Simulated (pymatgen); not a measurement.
# X-ray and neutron powder patterns of RbBiF₄

RbBiF₄ in the cubic space group Fd3̄m, with a = 12.072 Å (computed by DFT). The two patterns below are simulations from the same structure, for Cu Kα radiation (1.5418 Å) and neutrons of 2.0775 Å (without magnetic scattering). The axis Q = 4π sin θ/λ doesn’t depend on the wavelength, so lines of the same planes stand at the same place.

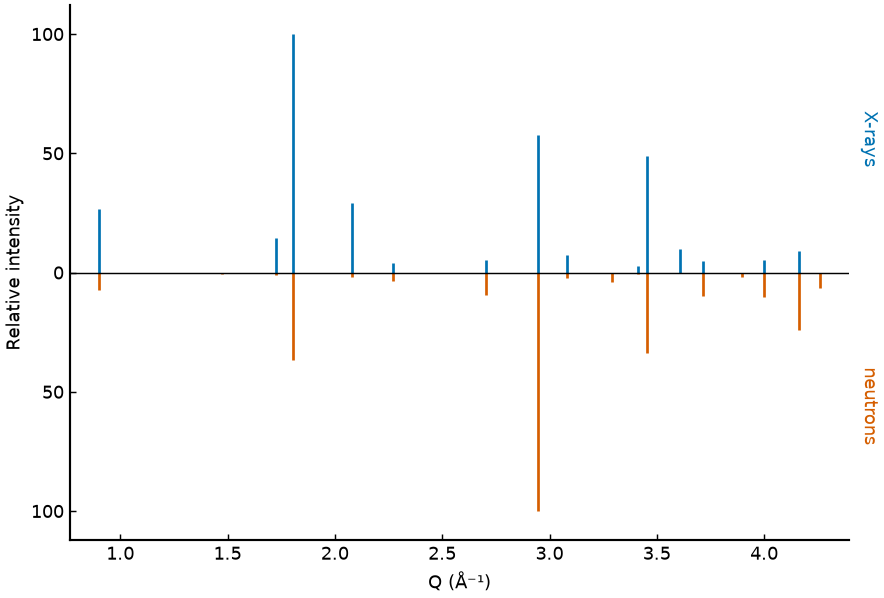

In the range that both cover, (222) (d = 3.485 Å) is the strongest line with X-rays and (440) (d = 2.134 Å) with neutrons. (440) goes from 58 % with X-rays to 100 % with neutrons. (222) goes from 100 % with X-rays to 37 % with neutrons. X-rays scatter from electrons, so Bi with 83 of them outweighs F with 9, and the atoms' scattering falls off towards high Q. Neutrons scatter from nuclei, without such a fall-off, and with scattering lengths that have nothing to do with the number of electrons: 8.5 fm for Bi, 7.1 fm for Rb and 5.7 fm for F. The X-ray pattern was computed with the atoms at rest, the neutron pattern with B factors of 0.4 to 0.8 Å². Both patterns are scaled to their strongest line in the range shown; lines under about 0.5 % are missing. Whether RbBiF₄ takes this structure at room conditions isn't tested here.

Run times and hardware (pymatgen, RbBiF4), all on 1 thread of Arm Neoverse N1, shared host:

| run | wall time |
| --- | --- |
| X-ray powder pattern | 3.1 s |
| neutron powder pattern | 2.5 s |
